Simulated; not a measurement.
**C₈H₇ClO₂: one molecule under many settings**

How do the results and run time of C₈H₇ClO₂ respond when the settings are drawn wide?

Method: the settings change from run to run; program: unnamed code, Gaussian basis.

## 1. The geometry

An earlier PBE0-D4 in a triple-zeta def2 set relaxation fixed the geometry.

SMILES `COc1ccc(C(=O)Cl)cc1`, 18 atoms, charge 0, spin multiplicity 1.

Atoms are counted from 1 here; the program's logs count them from 0.

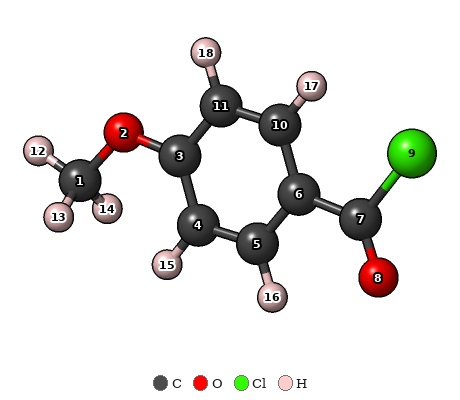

The structure; carbon dark grey, oxygen red, chlorine green, hydrogen pink; atoms are numbered from 1 in the order of the file.

## 2. B3LYP5/x2c-TZVPPall

Options: charge +1, multiplicity 2, relativity set to scalar.

Contents of in.yaml:

```yaml
crystal:
  periodic: [false, false, false]
  atoms:
    - {symbol: C, position_ang: [2.274495, -1.778023, -1.363507]}
    - {symbol: O, position_ang: [1.782641, -1.535780, -0.063728]}
    - {symbol: C, position_ang: [0.764771, -0.674401, 0.082612]}
    - {symbol: C, position_ang: [0.153688, 0.004513, -0.972250]}
    - {symbol: C, position_ang: [-0.888556, 0.870307, -0.708275]}
    - {symbol: C, position_ang: [-1.339969, 1.077017, 0.594086]}
    - {symbol: C, position_ang: [-2.452442, 2.016741, 0.767110]}
    - {symbol: O, position_ang: [-3.004498, 2.617971, -0.093892]}
    - {symbol: Cl, position_ang: [-2.993071, 2.243749, 2.462797]}
    - {symbol: C, position_ang: [-0.720755, 0.392139, 1.641479]}
    - {symbol: C, position_ang: [0.318213, -0.472577, 1.390452]}
    - {symbol: H, position_ang: [3.084225, -2.495797, -1.249892]}
    - {symbol: H, position_ang: [2.664070, -0.862118, -1.818634]}
    - {symbol: H, position_ang: [1.500432, -2.204954, -2.008759]}
    - {symbol: H, position_ang: [0.483592, -0.136942, -1.992162]}
    - {symbol: H, position_ang: [-1.372452, 1.404167, -1.516861]}
    - {symbol: H, position_ang: [-1.062066, 0.544234, 2.656532]}
    - {symbol: H, position_ang: [0.807670, -1.010215, 2.192901]}
basis:
  gaussian: {orbitals: x2c-TZVPPall}
total_charge: 1
magnetization: {spin_polarized: true, initial_magnetization: 1}
hamiltonian: {xc: {name: B3LYP5}, pseudopotentials: {relativity: scalar}}
```

On the command line:

```sh
> dft run in.yaml --threads 4 --pin off --events-out ev --progress --plain --max-ram 46080MiB --backend cuda --devices 0, --max-vram 37GiB
```

Log:

```text
Functional definition: B3LYP5
  name "B3LYP5"
  cite "Stephens, Devlin, Chabalowski & Frisch, J. Phys. Chem. 98, 11623 (1994) doi:10.1021/j100096a001"
  cite "Becke, Phys. Rev. A 38, 3098 (1988) doi:10.1103/PhysRevA.38.3098"
  cite "Lee, Yang & Parr, Phys. Rev. B 37, 785 (1988) doi:10.1103/PhysRevB.37.785"
  cite "Vosko, Wilk & Nusair, Can. J. Phys. 58, 1200 (1980) doi:10.1139/p80-159"
  parameter a0 = 0.2
  parameter ax = 0.72
  parameter ac = 0.81
  exchange = (1 - a0 - ax)*slater_x + ax*b88_x + a0*exact_x
  correlation = (1 - ac)*vwn5_c + ac*lyp_c
2452 factors; their error is unknown
mean field evaluation 1: about -25027.2349 eV, gradient 8.0e1 eV
mean field evaluation 2: about -24801.8545 eV, gradient 2.1e2 eV
mean field evaluation 4: about -25046.9727 eV, gradient 4.6e1 eV
mean field evaluation 8: about -25059.6201 eV, gradient 3.2e0 eV
mean field evaluation 16: about -25059.6936 eV, gradient 8.9e-2 eV
mean field evaluation 32: about -25059.6936 eV, gradient 2.0e-5 eV
mean field -25059.69358106 eV, -920.9267530334 hartree, gradient 2.0e-5 eV, S^2 0.767498; 5 other end points of the search recorded, 0 dependent functions left out
reference -25059.69390926 eV, -920.9267650948 hartree; 44, 43 occupied and 406, 407 virtual orbitals, 2452 factors
Total energy: -25059.69390926 eV, -920.9267650948 hartree
Relativity: scalar
```

Run time: 7 s. Hardware: 1 × H100 (card shared with other runs) with 4 threads of AMD EPYC 7R13, shared host.

⟨S²⟩ 0.767.

## 3. wB97M-V/ANO-RCC-VTZP

This run has charge +1, multiplicity 2.

Changes to in.yaml since step 2:

```diff
@@ -22,5 +22,6 @@
 basis:
-  gaussian: {orbitals: x2c-TZVPPall}
+  gaussian: {orbitals: ANO-RCC-VTZP}
 total_charge: 1
 magnetization: {spin_polarized: true, initial_magnetization: 1}
-hamiltonian: {xc: {name: B3LYP5}, pseudopotentials: {relativity: scalar}}
+hamiltonian: {xc: {name: wB97M-V}}
+output: {forces: true}
```

The command is unchanged.

Log:

```text
Functional definition: wB97M-V
  name "wB97M-V"
  cite "Mardirossian & Head-Gordon, J. Chem. Phys. 144, 214110 (2016) doi:10.1063/1.4952647"
  cite "Becke, J. Chem. Phys. 107, 8554 (1997) doi:10.1063/1.475007"
  cite "Vydrov & Van Voorhis, J. Chem. Phys. 133, 244103 (2010) doi:10.1063/1.3521275"
  # Of w^i u^j: cxij and so on, Table III.
  parameter omega = 0.3/bohr
  parameter cx = 0.15
  parameter cx01 = 1.007
  parameter cx10 = 0.259
  parameter css00 = 0.443
  parameter css04 = -1.437
  parameter css10 = -4.535
  parameter css20 = -3.390
  parameter css43 = 4.278
  parameter cos00 = 1.000
  parameter cos10 = 1.358
  parameter cos20 = 2.924
  parameter cos21 = -8.812
  parameter cos60 = -1.390
  parameter cos61 = 9.142
  parameter b = 6.0
  parameter c = 0.01
  gx(w, u) = 1 - cx + cx01*u + cx10*w
  gss(w, u) = css00 + css04*u^4 + css10*w + css20*w^2 + css43*w^4*u^3
  gos(w, u) = cos00 + cos10*w + (cos20 + cos21*u)*w^2 + (cos60 + cos61*u)*w^6
  exchange = spin_sum(e_x_unif_sr(omega)*gx(b97_w, b97_u_x)) + cx*exact_x_sr(omega) + exact_x_lr(omega)
  correlation = spin_sum(e_c_pw_mod_same_spin*gss(b97_w, b97_u_same))
      + integral(e_c_pw_mod_opposite_spin*gos(b97_w_opposite, b97_u_opposite)) + vv10(b, c)
2825 factors; their error is unknown
715 factors; integrals over basis functions are off by at most 1.1e-5 eV
mean field evaluation 1: about -25051.1586 eV, gradient 5.3e1 eV
mean field evaluation 2: about -25046.9312 eV, gradient 6.7e1 eV
mean field evaluation 4: about -25062.9306 eV, gradient 4.1e0 eV
mean field evaluation 8: about -25063.1251 eV, gradient 2.2e-1 eV
mean field evaluation 16: about -25063.1123 eV, gradient 2.5e-2 eV
mean field evaluation 32: about -25063.1124 eV, gradient 7.1e-5 eV
mean field -25063.11242872 eV, -921.0523933677 hartree, gradient 2.7e-5 eV, S^2 0.780562; 2 other end points of the search recorded, 0 dependent functions left out
the calculation of the forces begins
reference -25063.11252513 eV, -921.0523969107 hartree; 44, 43 occupied and 388, 389 virtual orbitals, 2825 factors
Total energy: -25063.11252513 eV, -921.0523969107 hartree
Relativity: scalar
Atom 0 at     2.274495    -1.778023    -1.363507 Å, force     0.733385    -0.451413    -1.299123 eV/Å
Atom 1 at     1.782641    -1.535780    -0.063728 Å, force    -2.004392     1.606493     0.921084 eV/Å
Atom 2 at     0.764771    -0.674401     0.082612 Å, force     1.861556    -1.540050    -0.517809 eV/Å
Atom 3 at     0.153688     0.004513    -0.972250 Å, force    -0.975127     1.003239    -1.118008 eV/Å
Atom 4 at    -0.888556     0.870307    -0.708275 Å, force     0.885539    -0.574955    -1.359691 eV/Å
Atom 5 at    -1.339969     1.077017     0.594086 Å, force     0.515069    -0.476597     0.217429 eV/Å
Atom 6 at    -2.452442     2.016741     0.767110 Å, force    -1.525819     1.159799     1.141630 eV/Å
Atom 7 at    -3.004498     2.617971    -0.093892 Å, force     0.565959    -0.471027    -0.137388 eV/Å
Atom 8 at    -2.993071     2.243749     2.462797 Å, force     0.291615    -0.171881    -0.567799 eV/Å
Atom 9 at    -0.720755     0.392139     1.641479 Å, force     0.370411    -0.414444     0.661925 eV/Å
Atom 10 at     0.318213    -0.472577     1.390452 Å, force    -0.591706     0.284751     1.610879 eV/Å
Atom 11 at     3.084225    -2.495797    -1.249892 Å, force    -0.140564     0.118318     0.025033 eV/Å
Atom 12 at     2.664070    -0.862118    -1.818634 Å, force    -0.058556    -0.110758     0.201130 eV/Å
Atom 13 at     1.500432    -2.204954    -2.008759 Å, force     0.071451     0.039563     0.222616 eV/Å
Atom 14 at     0.483592    -0.136942    -1.992162 Å, force    -0.059341     0.036710     0.103783 eV/Å
Atom 15 at    -1.372452     1.404167    -1.516861 Å, force     0.057095    -0.055541     0.043028 eV/Å
Atom 16 at    -1.062066     0.544234     2.656532 Å, force     0.049128    -0.028552    -0.099838 eV/Å
Atom 17 at     0.807670    -1.010215     2.192901 Å, force    -0.045702     0.046344    -0.048880 eV/Å
Dipole moment:     1.316745    -1.054455    -0.611705 e Å
```

Run time: 19 s. Hardware: 1 × H100 (card shared with other runs) with 4 threads of AMD EPYC 7R13, shared host; peak host memory 2 GiB.

Largest force 2.729 eV/Å, ⟨S²⟩ 0.781.

## 4. B3LYP/ANO-RCC-VTZP

This run has D3(BJ) dispersion, relativity set to scalar.

Changes to in.yaml since step 3:

```diff
@@ -23,5 +23,3 @@
   gaussian: {orbitals: ANO-RCC-VTZP}
-total_charge: 1
-magnetization: {spin_polarized: true, initial_magnetization: 1}
-hamiltonian: {xc: {name: wB97M-V}}
+hamiltonian: {xc: {name: B3LYP}, dispersion: d3bj, pseudopotentials: {relativity: scalar}}
 output: {forces: true}
```

Launched as before.

Log (excerpt; [...] marks lines left out):

```text
Functional definition: B3LYP
  name "B3LYP"
  cite "Stephens, Devlin, Chabalowski & Frisch, J. Phys. Chem. 98, 11623 (1994) doi:10.1021/j100096a001"
  cite "Becke, Phys. Rev. A 38, 3098 (1988) doi:10.1103/PhysRevA.38.3098"
  cite "Lee, Yang & Parr, Phys. Rev. B 37, 785 (1988) doi:10.1103/PhysRevB.37.785"
  cite "Vosko, Wilk & Nusair, Can. J. Phys. 58, 1200 (1980) doi:10.1139/p80-159"
[...]
2830 factors; their error is unknown
[...]
mean field -25077.95208124 eV, -921.5977405390 hartree, gradient 4.1e-5 eV, S^2 0.000000; 0 other end points of the search recorded, 0 dependent functions left out
[...]
reference -25077.95250119 eV, -921.5977559721 hartree; 44, 44 occupied and 388, 388 virtual orbitals, 2830 factors
Total energy: -25078.91100091 eV, -921.6329801870 hartree
Relativity: scalar
Atom 0 at     2.274495    -1.778023    -1.363507 Å, force     0.230122    -0.147952    -0.361758 eV/Å
[...]
Atom 8 at    -2.993071     2.243749     2.462797 Å, force    -0.179311     0.093645     0.434119 eV/Å
Atom 9 at    -0.720755     0.392139     1.641479 Å, force    -0.043521     0.001996     0.253159 eV/Å
Atom 10 at     0.318213    -0.472577     1.390452 Å, force     0.085330    -0.097712     0.168395 eV/Å
Atom 11 at     3.084225    -2.495797    -1.249892 Å, force    -0.062460     0.056445    -0.016002 eV/Å
Atom 12 at     2.664070    -0.862118    -1.818634 Å, force    -0.030289    -0.068332     0.033472 eV/Å
Atom 13 at     1.500432    -2.204954    -2.008759 Å, force     0.057443     0.033221     0.048056 eV/Å
Atom 14 at     0.483592    -0.136942    -1.992162 Å, force    -0.047490     0.024562     0.116721 eV/Å
Atom 15 at    -1.372452     1.404167    -1.516861 Å, force     0.063449    -0.066249     0.079733 eV/Å
Atom 16 at    -1.062066     0.544234     2.656532 Å, force     0.053204    -0.028866    -0.122512 eV/Å
Atom 17 at     0.807670    -1.010215     2.192901 Å, force    -0.048544     0.052244    -0.073356 eV/Å
Dipole moment:     0.817896    -0.657051    -0.365896 e Å
```

Run time: 9 s. Hardware: 1 × H100 (card shared with other runs) with 4 threads of AMD EPYC 7R13, shared host; peak host memory 1.7 GiB.

Largest force 0.479 eV/Å, dipole 5.34 D.

## 5. PBE/pcseg-2

Set apart from the defaults: D3(BJ) dispersion, high accuracy.

Changes to in.yaml since step 4:

```diff
@@ -22,4 +22,5 @@
 basis:
-  gaussian: {orbitals: ANO-RCC-VTZP}
-hamiltonian: {xc: {name: B3LYP}, dispersion: d3bj, pseudopotentials: {relativity: scalar}}
+  gaussian: {orbitals: pcseg-2}
+hamiltonian: {xc: {name: PBE}, dispersion: d3bj}
+accuracy: high
 output: {forces: true}
```

Launched as before.

Log (excerpt; [...] marks lines left out):

```text
Functional definition: PBE
  name "PBE"
  cite "Perdew, Burke & Ernzerhof, Phys. Rev. Lett. 77, 3865 (1996) doi:10.1103/PhysRevLett.77.3865"
  parent pbe
[...]
8058 factors; integrals over basis functions are off by at most 1.1e-7 eV
[...]
mean field -25012.20584923 eV, -919.1816110773 hartree, gradient 4.5e-8 eV, S^2 0.000000; 0 other end points of the search recorded, 0 dependent functions left out
[...]
reference -25012.20585472 eV, -919.1816112790 hartree; 44, 44 occupied and 388, 388 virtual orbitals, 8058 factors
Total energy: -25012.76275882 eV, -919.2020771270 hartree
Atom 0 at     2.274495    -1.778023    -1.363507 Å, force     0.126303    -0.071760    -0.264583 eV/Å
Atom 1 at     1.782641    -1.535780    -0.063728 Å, force     0.306043    -0.324432     0.417561 eV/Å
Atom 2 at     0.764771    -0.674401     0.082612 Å, force    -0.075042     0.065139    -0.001424 eV/Å
[...]
Atom 8 at    -2.993071     2.243749     2.462797 Å, force    -0.178167     0.070364     0.590617 eV/Å
Atom 9 at    -0.720755     0.392139     1.641479 Å, force    -0.020355    -0.014948     0.230920 eV/Å
Atom 10 at     0.318213    -0.472577     1.390452 Å, force     0.079812    -0.099239     0.212807 eV/Å
Atom 11 at     3.084225    -2.495797    -1.249892 Å, force     0.162174    -0.142334     0.013065 eV/Å
Atom 12 at     2.664070    -0.862118    -1.818634 Å, force     0.080209     0.181336    -0.111406 eV/Å
Atom 13 at     1.500432    -2.204954    -2.008759 Å, force    -0.150011    -0.084044    -0.148780 eV/Å
Atom 14 at     0.483592    -0.136942    -1.992162 Å, force     0.067353    -0.027131    -0.221042 eV/Å
Atom 15 at    -1.372452     1.404167    -1.516861 Å, force    -0.101194     0.111847    -0.170308 eV/Å
Atom 16 at    -1.062066     0.544234     2.656532 Å, force    -0.078268     0.037870     0.210853 eV/Å
Atom 17 at     0.807670    -1.010215     2.192901 Å, force     0.104212    -0.114912     0.172697 eV/Å
Dipole moment:     0.837647    -0.671651    -0.383554 e Å
```

Wall time 10 s (1 × H100 (card shared with other runs) with 4 threads of AMD EPYC 7R13, shared host); peak host memory 1.9 GiB.

Largest force 1.358 eV/Å, dipole 5.48 D.

## 6. BLYP/aug-cc-pVTZ

This run has the search for lower states set to light.

Changes to in.yaml since step 5:

```diff
@@ -22,5 +22,5 @@
 basis:
-  gaussian: {orbitals: pcseg-2}
-hamiltonian: {xc: {name: PBE}, dispersion: d3bj}
-accuracy: high
+  gaussian: {orbitals: aug-cc-pVTZ}
+hamiltonian: {xc: {name: BLYP}}
+scf: {lower_state_search: light}
 output: {forces: true}
```

The command is unchanged.

Log (excerpt; [...] marks lines left out):

```text
Functional definition: BLYP
  name "BLYP"
  cite "Becke, Phys. Rev. A 38, 3098 (1988) doi:10.1103/PhysRevA.38.3098"
  cite "Lee, Yang & Parr, Phys. Rev. B 37, 785 (1988) doi:10.1103/PhysRevB.37.785"
[...]
2806 factors; their error is unknown
[...]
mean field -25027.75918096 eV, -919.7531854758 hartree, gradient 4.2e-5 eV, S^2 0.000000; 0 other end points of the search recorded, 0 dependent functions left out
[...]
reference -25027.75972031 eV, -919.7532052965 hartree; 44, 44 occupied and 627, 627 virtual orbitals, 2806 factors
Total energy: -25027.75972031 eV, -919.7532052965 hartree
Atom 0 at     2.274495    -1.778023    -1.363507 Å, force     0.367403    -0.225932    -0.651377 eV/Å
Atom 1 at     1.782641    -1.535780    -0.063728 Å, force     0.446984    -0.474853     0.617316 eV/Å
Atom 2 at     0.764771    -0.674401     0.082612 Å, force    -0.253214     0.207373     0.084579 eV/Å
[...]
Atom 8 at    -2.993071     2.243749     2.462797 Å, force    -0.404708     0.197680     1.075024 eV/Å
Atom 9 at    -0.720755     0.392139     1.641479 Å, force    -0.065572    -0.010502     0.476041 eV/Å
Atom 10 at     0.318213    -0.472577     1.390452 Å, force     0.166768    -0.199040     0.385681 eV/Å
Atom 11 at     3.084225    -2.495797    -1.249892 Å, force     0.124441    -0.107116    -0.004734 eV/Å
Atom 12 at     2.664070    -0.862118    -1.818634 Å, force     0.071723     0.111758    -0.092786 eV/Å
Atom 13 at     1.500432    -2.204954    -2.008759 Å, force    -0.085798    -0.069719    -0.118281 eV/Å
Atom 14 at     0.483592    -0.136942    -1.992162 Å, force     0.016470     0.002297    -0.117462 eV/Å
Atom 15 at    -1.372452     1.404167    -1.516861 Å, force    -0.040336     0.050674    -0.110811 eV/Å
Atom 16 at    -1.062066     0.544234     2.656532 Å, force    -0.017569     0.000075     0.106373 eV/Å
Atom 17 at     0.807670    -1.010215     2.192901 Å, force     0.062723    -0.071378     0.119074 eV/Å
Dipole moment:     0.831416    -0.666782    -0.379802 e Å
```

It took 3.6 s on 1 × H100 (card shared with other runs) with 4 threads of AMD EPYC 7R13, shared host; peak host memory 1.3 GiB.

Largest force 1.654 eV/Å, dipole 5.43 D.

## 7. PBEsol/def2-TZVPP

Set apart from the defaults: charge +1, multiplicity 2, restricted open-shell orbitals, a point charge of -1.00 e beside it, the search for lower states set to off.

Changes to in.yaml since step 6:

```diff
@@ -22,5 +22,6 @@
 basis:
-  gaussian: {orbitals: aug-cc-pVTZ}
-hamiltonian: {xc: {name: BLYP}}
-scf: {lower_state_search: light}
-output: {forces: true}
+  gaussian: {orbitals: def2-TZVPP, point_charges: [{charge: -1.00, position_ang: [8.084, 0.460, -0.666]}]}
+total_charge: 1
+magnetization: {spin_polarized: false, initial_magnetization: 1}
+hamiltonian: {xc: {name: PBEsol}}
+scf: {lower_state_search: off}
```

The command is unchanged.

Log (excerpt; [...] marks lines left out):

```text
Functional definition: PBEsol
  name "PBEsol"
  cite "Perdew et al., Phys. Rev. Lett. 100, 136406 (2008) doi:10.1103/PhysRevLett.100.136406"
  cite "Perdew, Burke & Ernzerhof, Phys. Rev. Lett. 77, 3865 (1996) doi:10.1103/PhysRevLett.77.3865"
  parent pbesol
[...]
2449 factors; their error is unknown
[...]
mean field -24937.61324897 eV, -916.4403835784 hartree, gradient 2.2e-6 eV, S^2 0.750000; 0 other end points of the search recorded, 0 dependent functions left out
reference -24937.61329877 eV, -916.4403854082 hartree; 44, 43 occupied and 406, 407 virtual orbitals, 2449 factors
Total energy: -24937.61329877 eV, -916.4403854082 hartree
Checks for a lower state left out: stability, starts, cluster_reference, orbital_swaps, neighbouring_geometries, increment
```

Wall time 6.5 s (1 × H100 (card shared with other runs) with 4 threads of AMD EPYC 7R13, shared host); peak host memory 1.1 GiB.

## 8. B97/6-31G

Options: a grid of angular degree 11, the search for lower states set to light.

Changes to in.yaml since step 7:

```diff
@@ -22,6 +22,5 @@
 basis:
-  gaussian: {orbitals: def2-TZVPP, point_charges: [{charge: -1.00, position_ang: [8.084, 0.460, -0.666]}]}
-total_charge: 1
-magnetization: {spin_polarized: false, initial_magnetization: 1}
-hamiltonian: {xc: {name: PBEsol}}
-scf: {lower_state_search: off}
+  gaussian: {orbitals: 6-31G, final_grid: {core_spheres: 5, valence_spheres: 4, degree: 11}}
+hamiltonian: {xc: {name: B97}}
+scf: {lower_state_search: light}
+output: {forces: true}
```

On the command line:

```sh
> dft run in.yaml --threads 4 --pin off --events-out ev --progress --plain --max-ram 46080MiB --backend cpu
```

Log (excerpt; [...] marks lines left out):

```text
Functional definition: B97
  name "B97"
  cite "Becke, J. Chem. Phys. 107, 8554 (1997) doi:10.1063/1.475007"
[...]
      + integral(e_c_pw_opposite_spin*poly(b97_u_opposite, cos0, cos1, cos2))
1531 factors; integrals over basis functions are off by at most 1.9e-4 eV
[...]
mean field -25016.15821629 eV, -919.3268578876 hartree, gradient 2.4e-5 eV, S^2 0.000000; 0 other end points of the search recorded, 0 dependent functions left out
[...]
reference -25016.15825434 eV, -919.3268592861 hartree; 44, 44 occupied and 73, 73 virtual orbitals, 1531 factors
Total energy: -25016.15825434 eV, -919.3268592861 hartree
Atom 0 at     2.274495    -1.778023    -1.363507 Å, force     0.831856    -0.489481    -1.631471 eV/Å
Atom 1 at     1.782641    -1.535780    -0.063728 Å, force     0.789891    -0.833364     1.050665 eV/Å
[...]
Atom 8 at    -2.993071     2.243749     2.462797 Å, force    -0.744907     0.393497     1.770623 eV/Å
Atom 9 at    -0.720755     0.392139     1.641479 Å, force    -0.296901     0.160839     0.679347 eV/Å
Atom 10 at     0.318213    -0.472577     1.390452 Å, force     0.273727    -0.322831     0.607938 eV/Å
Atom 11 at     3.084225    -2.495797    -1.249892 Å, force     0.038026    -0.037932     0.034270 eV/Å
Atom 12 at     2.664070    -0.862118    -1.818634 Å, force    -0.010515     0.102957     0.058607 eV/Å
Atom 13 at     1.500432    -2.204954    -2.008759 Å, force    -0.110413    -0.012354     0.042443 eV/Å
Atom 14 at     0.483592    -0.136942    -1.992162 Å, force    -0.004409     0.024393    -0.146656 eV/Å
Atom 15 at    -1.372452     1.404167    -1.516861 Å, force    -0.108469     0.089702     0.030479 eV/Å
Atom 16 at    -1.062066     0.544234     2.656532 Å, force     0.074418    -0.087746     0.165733 eV/Å
Atom 17 at     0.807670    -1.010215     2.192901 Å, force     0.100131    -0.076797    -0.072606 eV/Å
Dipole moment:     0.843445    -0.663403    -0.477113 e Å
```

It took 2.1 s on 4 threads of AMD EPYC 7R13, shared host.

Largest force 3.272 eV/Å, dipole 5.64 D.

[end of part 1 of 2]
